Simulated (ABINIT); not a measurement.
# The band structure of NaMgF₃

NaMgF₃, cubic, space group Pm3̄m (No. 221), a = 3.951 Å. The bands below were computed with LDA in ABINIT (a plane-wave cutoff of 1034 eV). Dots are the computed points. Zero is the top of the valence band.

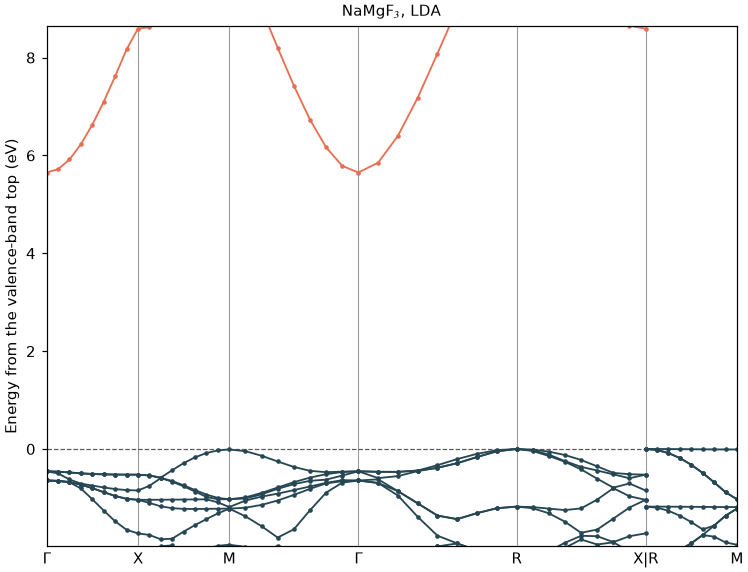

On the lines shown, the highest filled state is at R, the lowest empty one at Γ. That makes an indirect gap of 5.65 eV. Vertical transitions start at 6.11 eV, at Γ. Another maximum, at M, lies only 10 meV lower. LDA as a rule gives too small a gap, so the measured one is probably larger. The structure is taken as given: this run doesn't tell whether it is the form that the compound takes at room conditions.

Measured cost of this study's runs, whether or not they are used above (ABINIT, LDA, NaMgF3, 5 atoms, cutoff 38 Ha), all on 1 thread of Intel Xeon Platinum 8375C at 2.90GHz (Ice Lake), shared host:

| run | k-mesh | wall time |
| --- | --- | --- |
| SCF | 6×6×6 | 71 s |
| bands | – | 80 s |

Each time is that of one step. Some steps read the files of earlier runs, which need not all be listed here.
